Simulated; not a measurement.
# C₃H₉BS: single points with varied inputs

Aim: run C₃H₉BS under a spread of inputs, and see what each costs and gives.

Method: the settings change from run to run; program: unnamed code, Gaussian basis.

## (1) The relaxed structure

The structure was relaxed beforehand with PBE0-D4 in a triple-zeta def2 set.

SMILES `CCB(C)S`, 14 atoms, charge 0, spin multiplicity 1.

Atoms are counted from 1 here; the program's logs count them from 0.

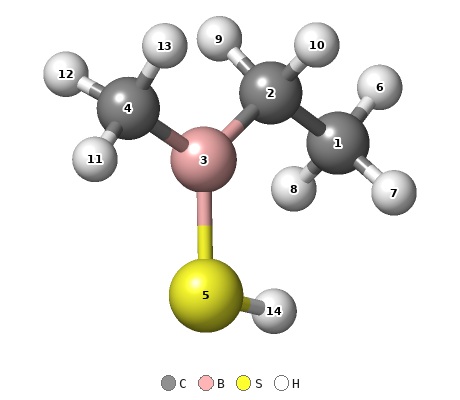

The structure; carbon grey, boron pink, sulfur yellow, hydrogen white; atoms are numbered from 1 in the order of the file.

## (2) wB97X/def2-TZVPD

in.yaml reads:

```yaml
crystal:
  periodic: [false, false, false]
  atoms:
    - {symbol: C, position_ang: [-0.937470, 1.696542, -0.128655]}
    - {symbol: C, position_ang: [0.027822, 0.689241, 0.474787]}
    - {symbol: B, position_ang: [0.229778, -0.709808, -0.212805]}
    - {symbol: C, position_ang: [1.147243, -1.793688, 0.457359]}
    - {symbol: S, position_ang: [-0.550459, -1.181383, -1.758001]}
    - {symbol: H, position_ang: [-0.979346, 2.616953, 0.458588]}
    - {symbol: H, position_ang: [-0.642187, 1.976447, -1.143870]}
    - {symbol: H, position_ang: [-1.954502, 1.297557, -0.178076]}
    - {symbol: H, position_ang: [-0.242851, 0.487790, 1.520876]}
    - {symbol: H, position_ang: [1.031382, 1.133014, 0.550491]}
    - {symbol: H, position_ang: [1.369624, -2.658936, -0.169690]}
    - {symbol: H, position_ang: [0.652554, -2.163561, 1.363897]}
    - {symbol: H, position_ang: [2.093077, -1.355322, 0.791492]}
    - {symbol: H, position_ang: [-1.257763, -0.064245, -1.997594]}
basis:
  gaussian: {orbitals: def2-TZVPD}
hamiltonian: {xc: {name: wB97X}}
output: {forces: true}
```

Command:

```bash
> dft run in.yaml --threads 4 --pin off --events-out ev --progress --plain --max-ram 10444MiB
```

Standard output, cut to the lines that bear on the results:

```text
Functional definition: wB97X
  name "wB97X"
  cite "Chai & Head-Gordon, J. Chem. Phys. 128, 084106 (2008) doi:10.1063/1.2834918"
  cite "Becke, J. Chem. Phys. 107, 8554 (1997) doi:10.1063/1.475007"
[...]
  # The coefficients of nought are those of the uniform gas.
[...]
      + exact_x_lr(omega)
[...]
      + integral(e_c_pw_opposite_spin*poly(b97_u_opposite, 1, cos1, cos2, cos3, cos4))
1442 factors; their error is unknown
577 factors; integrals over basis functions are off by at most 1.9e-5 eV
[...]
mean field -14771.71203474 eV, -542.8504046505 hartree, gradient 6.6e-5 eV, S^2 0.000000; 0 other end points of the search recorded, 0 dependent functions left out
[...]
reference -14771.71198175 eV, -542.8504027032 hartree; 24, 24 occupied and 251, 251 virtual orbitals, 1442 factors
Total energy: -14771.71198175 eV, -542.8504027032 hartree
Atom 0 at    -0.937470     1.696542    -0.128655 Å, force    -0.086826     0.107774    -0.044919 eV/Å
Atom 1 at     0.027822     0.689241     0.474787 Å, force     0.108001     0.031126     0.161561 eV/Å
Atom 2 at     0.229778    -0.709808    -0.212805 Å, force    -0.010398    -0.024563    -0.034191 eV/Å
Atom 3 at     1.147243    -1.793688     0.457359 Å, force     0.092375    -0.081599     0.111240 eV/Å
Atom 4 at    -0.550459    -1.181383    -1.758001 Å, force    -0.124245     0.105251    -0.109656 eV/Å
Atom 5 at    -0.979346     2.616953     0.458588 Å, force     0.005017    -0.032286    -0.014532 eV/Å
Atom 6 at    -0.642187     1.976447    -1.143870 Å, force    -0.006955    -0.006702     0.021043 eV/Å
Atom 7 at    -1.954502     1.297557    -0.178076 Å, force     0.020123     0.007563    -0.000798 eV/Å
Atom 8 at    -0.242851     0.487790     1.520876 Å, force     0.004786     0.010264    -0.044086 eV/Å
Atom 9 at     1.031382     1.133014     0.550491 Å, force    -0.044962    -0.015799    -0.007998 eV/Å
Atom 10 at     1.369624    -2.658936    -0.169690 Å, force    -0.006625     0.024712     0.009385 eV/Å
Atom 11 at     0.652554    -2.163561     1.363897 Å, force     0.014289     0.015026    -0.037618 eV/Å
Atom 12 at     2.093077    -1.355322     0.791492 Å, force    -0.028128    -0.015658    -0.013635 eV/Å
Atom 13 at    -1.257763    -0.064245    -1.997594 Å, force     0.063546    -0.125108     0.004203 eV/Å
Dipole moment:     0.011425     0.209731     0.184592 e Å
```

It took 15 s on 4 threads of Arm Neoverse V1, shared host; peak memory 1.2 GiB.

Largest force 0.197 eV/Å, dipole 1.34 D.

## (3) B3LYP5/x2c-TZVPPall

Options: charge -1, multiplicity 2, restricted open-shell orbitals, density fitting with def2-universal-jkfit, high accuracy.

in.yaml: that of step 2 with these lines changed.

```diff
@@ -18,4 +18,6 @@
 basis:
-  gaussian: {orbitals: def2-TZVPD}
-hamiltonian: {xc: {name: wB97X}}
-output: {forces: true}
+  gaussian: {orbitals: x2c-TZVPPall, fitting: {mean_field: def2-universal-jkfit}}
+total_charge: -1
+magnetization: {spin_polarized: false, initial_magnetization: 1}
+hamiltonian: {xc: {name: B3LYP5}}
+accuracy: high
```

Launched as before.

Standard output, cut to the lines that bear on the results:

```text
Functional definition: B3LYP5
  name "B3LYP5"
  cite "Stephens, Devlin, Chabalowski & Frisch, J. Phys. Chem. 98, 11623 (1994) doi:10.1021/j100096a001"
  cite "Becke, Phys. Rev. A 38, 3098 (1988) doi:10.1103/PhysRevA.38.3098"
  cite "Lee, Yang & Parr, Phys. Rev. B 37, 785 (1988) doi:10.1103/PhysRevB.37.785"
  cite "Vosko, Wilk & Nusair, Can. J. Phys. 58, 1200 (1980) doi:10.1139/p80-159"
[...]
590 factors; integrals over basis functions are off by at most 1.3e0 eV
[...]
mean field -14798.33664604 eV, -543.8288410690 hartree, gradient 3.0e-8 eV, S^2 0.750000; 10 other end points of the search recorded, 0 dependent functions left out
reference -14798.33669409 eV, -543.8288428348 hartree; 25, 24 occupied and 267, 268 virtual orbitals, 590 factors
Total energy: -14798.33669409 eV, -543.8288428348 hartree
Relativity: scalar
```

Run time: 34 s. Hardware: 4 threads of Arm Neoverse V1, shared host; peak memory 0.9 GiB.

## (4) wPBEh/ANO-RCC-VTZP

Options: a grid of angular degree 11, high accuracy.

in.yaml: that of step 3 with these lines changed.

```diff
@@ -18,6 +18,5 @@
 basis:
-  gaussian: {orbitals: x2c-TZVPPall, fitting: {mean_field: def2-universal-jkfit}}
-total_charge: -1
-magnetization: {spin_polarized: false, initial_magnetization: 1}
-hamiltonian: {xc: {name: B3LYP5}}
+  gaussian: {orbitals: ANO-RCC-VTZP, final_grid: {core_spheres: 5, valence_spheres: 4, degree: 11}}
+hamiltonian: {xc: {name: wPBEh}}
 accuracy: high
+output: {forces: true}
```

Launched as before.

Standard output, cut to the lines that bear on the results:

```text
Functional definition: wPBEh
  name "wPBEh"
  cite "Heyd, Scuseria & Ernzerhof, J. Chem. Phys. 118, 8207 (2003) doi:10.1063/1.1564060"
  cite "Krukau, Vydrov, Izmaylov & Scuseria, J. Chem. Phys. 125, 224106 (2006) doi:10.1063/1.2404663"
  cite "Heyd & Scuseria, J. Chem. Phys. 120, 7274 (2004) doi:10.1063/1.1668634"
  cite "Ernzerhof & Perdew, J. Chem. Phys. 109, 3313 (1998) doi:10.1063/1.476928"
  cite "Perdew, Burke & Ernzerhof, Phys. Rev. Lett. 77, 3865 (1996) doi:10.1103/PhysRevLett.77.3865"
  parent pbe
[...]
5427 factors; integrals over basis functions are off by at most 3.7e-9 eV
181 factors; integrals over basis functions are off by at most 9.7e-10 eV
[...]
mean field -14796.28921872 eV, -543.7535995030 hartree, gradient 2.7e-8 eV, S^2 0.000000; 0 other end points of the search recorded, 0 dependent functions left out
[...]
Atom 4 at    -0.550459    -1.181383    -1.758001 Å, force    -0.153033    -0.011261    -0.245442 eV/Å
Atom 5 at    -0.979346     2.616953     0.458588 Å, force     0.010116    -0.024781     0.038422 eV/Å
Atom 6 at    -0.642187     1.976447    -1.143870 Å, force     0.035934    -0.139912     0.128354 eV/Å
Atom 7 at    -1.954502     1.297557    -0.178076 Å, force     0.108239    -0.031856    -0.015682 eV/Å
Atom 8 at    -0.242851     0.487790     1.520876 Å, force    -0.089751     0.110115    -0.075370 eV/Å
Atom 9 at     1.031382     1.133014     0.550491 Å, force    -0.069178     0.065001    -0.043647 eV/Å
Atom 10 at     1.369624    -2.658936    -0.169690 Å, force    -0.048701     0.007482     0.014658 eV/Å
Atom 11 at     0.652554    -2.163561     1.363897 Å, force     0.028005    -0.012085    -0.013309 eV/Å
Atom 12 at     2.093077    -1.355322     0.791492 Å, force    -0.067160     0.050772    -0.044185 eV/Å
Atom 13 at    -1.257763    -0.064245    -1.997594 Å, force     0.099129    -0.017675     0.140935 eV/Å
Dipole moment:     0.011006     0.197740     0.177385 e Å
```

It took 4.9 min on 4 threads of Arm Neoverse V1, shared host; peak memory 3.4 GiB.

Largest force 0.397 eV/Å, dipole 1.28 D.

## (5) PBE/pcseg-2

Set apart from the defaults: atoms shaken by 0.03 Å, a point charge of 0.50 e beside it, D4 dispersion, high accuracy.

in.yaml reads:

```yaml
crystal:
  periodic: [false, false, false]
  atoms:
    - {symbol: C, position_ang: [-0.949272, 1.687370, -0.162316]}
    - {symbol: C, position_ang: [0.069616, 0.726031, 0.465778]}
    - {symbol: B, position_ang: [0.251405, -0.694904, -0.220219]}
    - {symbol: C, position_ang: [1.178077, -1.796079, 0.452049]}
    - {symbol: S, position_ang: [-0.558517, -1.125173, -1.760430]}
    - {symbol: H, position_ang: [-0.959026, 2.613167, 0.454192]}
    - {symbol: H, position_ang: [-0.607932, 1.958045, -1.076280]}
    - {symbol: H, position_ang: [-1.870024, 1.315231, -0.211140]}
    - {symbol: H, position_ang: [-0.230867, 0.505915, 1.547942]}
    - {symbol: H, position_ang: [1.005293, 1.066269, 0.540105]}
    - {symbol: H, position_ang: [1.348810, -2.609497, -0.141550]}
    - {symbol: H, position_ang: [0.634211, -2.190197, 1.390941]}
    - {symbol: H, position_ang: [2.089650, -1.350380, 0.792580]}
    - {symbol: H, position_ang: [-1.329814, -0.058741, -2.002043]}
basis:
  gaussian: {orbitals: pcseg-2, point_charges: [{charge: 0.50, position_ang: [6.305, -0.135, -0.581]}]}
hamiltonian: {xc: {name: PBE}, dispersion: d4}
accuracy: high
output: {forces: true}
```

Launched as before.

Standard output, cut to the lines that bear on the results:

```text
Functional definition: PBE
  name "PBE"
  cite "Perdew, Burke & Ernzerhof, Phys. Rev. Lett. 77, 3865 (1996) doi:10.1103/PhysRevLett.77.3865"
  parent pbe
[...]
5237 factors; integrals over basis functions are off by at most 3.3e-8 eV
[...]
mean field -14761.59700772 eV, -542.4786842639 hartree, gradient 3.8e-8 eV, S^2 0.000000; 0 other end points of the search recorded, 0 dependent functions left out
[...]
reference -14761.59701272 eV, -542.4786844478 hartree; 24, 24 occupied and 256, 256 virtual orbitals, 5237 factors
Total energy: -14761.89019686 eV, -542.4894587661 hartree
Atom 0 at    -0.949272     1.687370    -0.162316 Å, force     3.795896     1.442586     3.743932 eV/Å
Atom 1 at     0.069616     0.726031     0.465778 Å, force    -4.576236    -2.653193     0.595433 eV/Å
Atom 2 at     0.251405    -0.694904    -0.220219 Å, force    -0.187272     0.215815     0.406688 eV/Å
[...]
Atom 4 at    -0.558517    -1.125173    -1.760430 Å, force     0.260775    -0.806368    -0.176235 eV/Å
Atom 5 at    -0.959026     2.613167     0.454192 Å, force    -0.262069    -0.214403    -0.273520 eV/Å
Atom 6 at    -0.607932     1.958045    -1.076280 Å, force     0.910947     0.986612    -3.276477 eV/Å
Atom 7 at    -1.870024     1.315231    -0.211140 Å, force    -4.017227    -1.704743    -0.164198 eV/Å
Atom 8 at    -0.230867     0.505915     1.547942 Å, force     0.297345     0.166934    -0.930820 eV/Å
Atom 9 at     1.005293     1.066269     0.540105 Å, force     3.955185     2.028769     0.295790 eV/Å
Atom 10 at     1.348810    -2.609497    -0.141550 Å, force     0.699461    -2.402327    -1.711624 eV/Å
Atom 11 at     0.634211    -2.190197     1.390941 Å, force     0.649806     0.556045    -1.045069 eV/Å
Atom 12 at     2.089650    -1.350380     0.792580 Å, force     0.908655     0.287628     0.383467 eV/Å
Atom 13 at    -1.329814    -0.058741    -2.002043 Å, force    -0.138718     0.455320     0.062195 eV/Å
Dipole moment:    -0.115141     0.197380     0.132215 e Å
```

Run time: 27 s. Hardware: 4 threads of Arm Neoverse V1, shared host; peak memory 2.3 GiB.

Largest force 5.523 eV/Å, dipole 1.27 D.

## (6) SVWN5/def2-TZVP

Options: unrestricted orbitals, density fitting with cc-pVTZ-jkfit, a point charge of -1.00 e beside it.

in.yaml reads:

```yaml
crystal:
  periodic: [false, false, false]
  atoms:
    - {symbol: C, position_ang: [-0.937470, 1.696542, -0.128655]}
    - {symbol: C, position_ang: [0.027822, 0.689241, 0.474787]}
    - {symbol: B, position_ang: [0.229778, -0.709808, -0.212805]}
    - {symbol: C, position_ang: [1.147243, -1.793688, 0.457359]}
    - {symbol: S, position_ang: [-0.550459, -1.181383, -1.758001]}
    - {symbol: H, position_ang: [-0.979346, 2.616953, 0.458588]}
    - {symbol: H, position_ang: [-0.642187, 1.976447, -1.143870]}
    - {symbol: H, position_ang: [-1.954502, 1.297557, -0.178076]}
    - {symbol: H, position_ang: [-0.242851, 0.487790, 1.520876]}
    - {symbol: H, position_ang: [1.031382, 1.133014, 0.550491]}
    - {symbol: H, position_ang: [1.369624, -2.658936, -0.169690]}
    - {symbol: H, position_ang: [0.652554, -2.163561, 1.363897]}
    - {symbol: H, position_ang: [2.093077, -1.355322, 0.791492]}
    - {symbol: H, position_ang: [-1.257763, -0.064245, -1.997594]}
basis:
  gaussian: {orbitals: def2-TZVP, fitting: {mean_field: cc-pVTZ-jkfit}, point_charges: [{charge: -1.00, position_ang: [6.714, 0.415, 0.412]}]}
magnetization: {spin_polarized: true, initial_magnetization: 0}
hamiltonian: {xc: {name: SVWN5}}
output: {forces: true}
```

Same command.

Standard output, cut to the lines that bear on the results:

```text
Functional definition: SVWN5
  name "SVWN5"
  cite "Dirac, Proc. Camb. Phil. Soc. 26, 376 (1930) doi:10.1017/S0305004100016108"
  cite "Slater, Phys. Rev. 81, 385 (1951) doi:10.1103/PhysRev.81.385"
  cite "Vosko, Wilk & Nusair, Can. J. Phys. 58, 1200 (1980) doi:10.1139/p80-159"
[...]
707 factors; integrals over basis functions are off by at most 2.9e-1 eV
[...]
mean field -14696.72654840 eV, -540.0947388548 hartree, gradient 5.1e-5 eV, S^2 0.000000; 0 other end points of the search recorded, 0 dependent functions left out
[...]
reference -14696.72658967 eV, -540.0947403714 hartree; 24, 24 occupied and 191, 191 virtual orbitals, 707 factors
Total energy: -14696.72658967 eV, -540.0947403714 hartree
Atom 0 at    -0.937470     1.696542    -0.128655 Å, force     0.353059    -0.421591     0.212780 eV/Å
[...]
Atom 4 at    -0.550459    -1.181383    -1.758001 Å, force     0.250475    -0.269598     0.223813 eV/Å
Atom 5 at    -0.979346     2.616953     0.458588 Å, force    -0.008614     0.267481     0.149644 eV/Å
Atom 6 at    -0.642187     1.976447    -1.143870 Å, force     0.095079     0.060980    -0.296433 eV/Å
Atom 7 at    -1.954502     1.297557    -0.178076 Å, force    -0.307216    -0.134924    -0.033274 eV/Å
Atom 8 at    -0.242851     0.487790     1.520876 Å, force    -0.039073    -0.069722     0.280481 eV/Å
Atom 9 at     1.031382     1.133014     0.550491 Å, force     0.277205     0.060574     0.022288 eV/Å
Atom 10 at     1.369624    -2.658936    -0.169690 Å, force     0.067234    -0.226354    -0.178785 eV/Å
Atom 11 at     0.652554    -2.163561     1.363897 Å, force    -0.132332    -0.084334     0.252961 eV/Å
Atom 12 at     2.093077    -1.355322     0.791492 Å, force     0.268297     0.132715     0.062153 eV/Å
Atom 13 at    -1.257763    -0.064245    -1.997594 Å, force    -0.193126     0.383537    -0.021654 eV/Å
Dipole moment:     0.202748     0.218176     0.218930 e Å
```

Run time: 2 s. Hardware: 4 threads of Arm Neoverse V1, shared host.

Largest force 0.703 eV/Å, dipole 1.78 D, ⟨S²⟩ 0.000.

## (7) BCCD(T)/cc-pVDZ

Set apart from the defaults: charge +1, multiplicity 2, atoms shaken by 0.08 Å, relativity set to scalar.

in.yaml reads:

```yaml
crystal:
  periodic: [false, false, false]
  atoms:
    - {symbol: C, position_ang: [-1.053256, 1.624295, -0.206503]}
    - {symbol: C, position_ang: [-0.051373, 0.701412, 0.470718]}
    - {symbol: B, position_ang: [0.182556, -0.795883, -0.135508]}
    - {symbol: C, position_ang: [1.189340, -1.839879, 0.345523]}
    - {symbol: S, position_ang: [-0.616497, -1.202745, -1.730461]}
    - {symbol: H, position_ang: [-1.004248, 2.650389, 0.652835]}
    - {symbol: H, position_ang: [-0.801361, 1.990290, -1.094795]}
    - {symbol: H, position_ang: [-1.986695, 1.344407, -0.219944]}
    - {symbol: H, position_ang: [-0.341507, 0.584435, 1.648250]}
    - {symbol: H, position_ang: [1.004916, 1.136086, 0.468577]}
    - {symbol: H, position_ang: [1.431461, -2.527088, -0.185180]}
    - {symbol: H, position_ang: [0.617013, -2.246550, 1.446368]}
    - {symbol: H, position_ang: [2.073369, -1.179504, 0.882574]}
    - {symbol: H, position_ang: [-1.251537, -0.085145, -2.125077]}
basis:
  gaussian: {orbitals: cc-pVDZ}
total_charge: 1
magnetization: {spin_polarized: true, initial_magnetization: 1}
hamiltonian: {xc: {name: HF}, pseudopotentials: {relativity: scalar}}
correlation: {method: bccd_t}
```

The command is unchanged.

Standard output, cut to the lines that bear on the results:

```text
Functional definition: HF
  name "HF"
  cite "Fock, Z. Phys. 61, 126 (1930) doi:10.1007/BF01340294"
  parent pbe
[...]
1107 factors; integrals over basis functions are off by at most 1.3e-3 eV
[...]
mean field -14739.69206054 eV, -541.6736923028 hartree, gradient 2.5e-6 eV, S^2 0.760665; 7 other end points of the search recorded, 0 dependent functions left out
determinant -14739.69206054 eV, -541.6736923028 hartree, with singles and doubles -14758.78045736 eV, -542.3751779471 hartree
determinant -14738.78737604 eV, -541.6404457606 hartree, with singles and doubles -14758.29053789 eV, -542.3571737388 hartree
determinant -14737.29757573 eV, -541.5856966088 hartree, with singles and doubles -14757.09283340 eV, -542.3131589107 hartree
determinant -14739.69206054 eV, -541.6736923028 hartree, with singles and doubles -14758.78217175 eV, -542.3752409499 hartree
determinant -14738.78737604 eV, -541.6404457606 hartree, with singles and doubles -14758.29410996 eV, -542.3573050101 hartree
9 core orbitals not correlated: weight in the atoms' cores, before any rotation towards them, 1.000 or more for the frozen orbitals, at most 0.000 for the correlated occupied ones
reference -14739.69206054 eV, -541.6736923028 hartree; 15, 14 occupied and 95, 96 virtual orbitals, 1107 factors
second order -17.02781909 eV of doubles, -0.00000000 eV of singles
cycle   1  -19.06563773 eV  change    2.4e-2 eV  update   6.5e-3
[...]
cycle  12  -19.06523137 eV  change    4.4e-6 eV  update   2.7e-5
perturbative correction -0.62269738 eV, -0.0228837065 hartree
Total energy: -14759.37998929 eV, -542.3972103393 hartree
Relativity: scalar
```

Run time: 2.9 min. Hardware: 4 threads of Arm Neoverse V1, shared host; peak memory 1.9 GiB.

⟨S²⟩ 0.761.

(Part 1 of 2 ends here.)
